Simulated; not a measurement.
AlHCl₂O: single-point calculation

- system: AlHCl₂O (AlCl2(OH)), multiplicity 11
- method: UKS wB97X/cc-pVTZ-DK

Some settings of this run were made unusual or wrong on purpose. The geometry comes from this level: PBE0-D4/def2-TZVP. Figures and captions count atoms from 1; the log counts them from 0 in places.

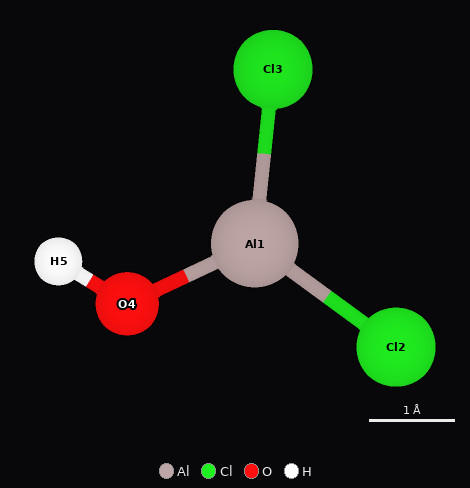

The input geometry (ball-and-stick view, seen on its broad side; atoms are numbered from 1 in the order of the input). Sticks mark near contacts. Bond lengths as drawn: Al–Cl 2.07 to 2.08 Å, Al–O 1.68 Å and H–O 0.96 Å.

## Input file
```yaml
crystal:
  periodic: [false, false, false]
  atoms:
    - {symbol: Al, position_ang: [0.280609, 0.264624, -0.059931]}
    - {symbol: Cl, position_ang: [2.339041, 0.424575, -0.211767]}
    - {symbol: Cl, position_ang: [-0.910661, 1.957663, -0.260441]}
    - {symbol: O, position_ang: [-0.384112, -1.248298, 0.225120]}
    - {symbol: H, position_ang: [-1.324877, -1.398574, 0.307009]}
basis:
  gaussian: {orbitals: cc-pVTZ-DK, point_charges: [{charge: 1.00, position_ang: [6.645, 0.802, 0.862]}]}
magnetization: {spin_polarized: true, initial_magnetization: 10}
hamiltonian: {xc: {name: wB97X}}
scf: {omitted_lower_state_checks: [starts]}
output: {forces: true}
```

Machine: 4 threads of Intel Xeon @ 2.90GHz, 15 GiB of memory available, shared host.

Launch command:
```bash
dft run in.yaml --threads 4 --pin off --events-out ev --progress --plain --max-ram 3916MiB
```

## The program's output
```
Functional definition: wB97X
  name "wB97X"
  cite "Chai & Head-Gordon, J. Chem. Phys. 128, 084106 (2008) doi:10.1063/1.2834918"
  cite "Becke, J. Chem. Phys. 107, 8554 (1997) doi:10.1063/1.475007"
  parameter omega = 0.3/bohr
  parameter cx = 0.157706
  parameter cx1 = 0.726479
  parameter cx2 = 1.04760
  parameter cx3 = -5.70635
  parameter cx4 = 13.2794
  parameter css1 = -4.33879
  parameter css2 = 18.2308
  parameter css3 = -31.7430
  parameter css4 = 17.2901
  parameter cos1 = 2.37031
  parameter cos2 = -11.3995
  parameter cos3 = 6.58405
  parameter cos4 = -3.78132
  # The coefficients of nought are those of the uniform gas.
  exchange = spin_sum(e_x_unif_sr(omega)*poly(b97_u_x, 1 - cx, cx1, cx2, cx3, cx4)) + cx*exact_x_sr(omega)
      + exact_x_lr(omega)
  correlation = spin_sum(e_c_pw_same_spin*poly(b97_u_same, 1, css1, css2, css3, css4))
      + integral(e_c_pw_opposite_spin*poly(b97_u_opposite, 1, cos1, cos2, cos3, cos4))
these checks for a lower state are left out or cut short: starts
1076 factors; their error is unknown
193 factors; integrals over basis functions are off by at most 3.8e-5 eV
mean field evaluation 1: about -33731.9617 eV, gradient 6.0e1 eV
mean field evaluation 2: about -33460.1954 eV, gradient 1.8e2 eV
mean field evaluation 4: about -33747.8127 eV, gradient 3.8e1 eV
mean field evaluation 8: about -33757.9166 eV, gradient 1.0e0 eV
mean field evaluation 16: about -33758.4201 eV, gradient 3.1e-2 eV
mean field -33758.54003986 eV, -1240.6034641044 hartree, gradient 3.7e-7 eV, S^2 30.010353; 0 other end points of the search recorded, 0 dependent functions left out
the calculation of the forces begins
reference -33758.54004244 eV, -1240.6034641993 hartree; 33, 23 occupied and 113, 123 virtual orbitals, 1076 factors
Total energy: -33758.54004244 eV, -1240.6034641993 hartree
Relativity: scalar
Atom 0 at     0.280609     0.264624    -0.059931 Å, force     4.133005     2.893156    -0.611126 eV/Å
Atom 1 at     2.339041     0.424575    -0.211767 Å, force     6.906900     0.550936    -0.558849 eV/Å
Atom 2 at    -0.910661     1.957663    -0.260441 Å, force    -5.231246     6.864141    -0.821292 eV/Å
Atom 3 at    -0.384112    -1.248298     0.225120 Å, force     6.772841    -6.945488     0.673956 eV/Å
Atom 4 at    -1.324877    -1.398574     0.307009 Å, force   -12.524183    -3.341164     1.315149 eV/Å
Dipole moment:    -0.446228     0.931630    -0.191874 e Å
Checks for a lower state left out: starts
```

## What the run reported

```csv
quantity,value
outcome,converged
total energy,−33758.5400 eV
⟨S²⟩,30.010
SCF solution under orbital rotations,stable
largest force (length of the vector),13.029 eV/Å
dipole moment,5.05 D
wall time,28 s (CPU time 1.8 min)
peak memory,0.81 GiB
```

## What went wrong

This input holds a deliberate fault: spin. The run converged all the same; its numbers are those of the faulty input and shouldn't be used.
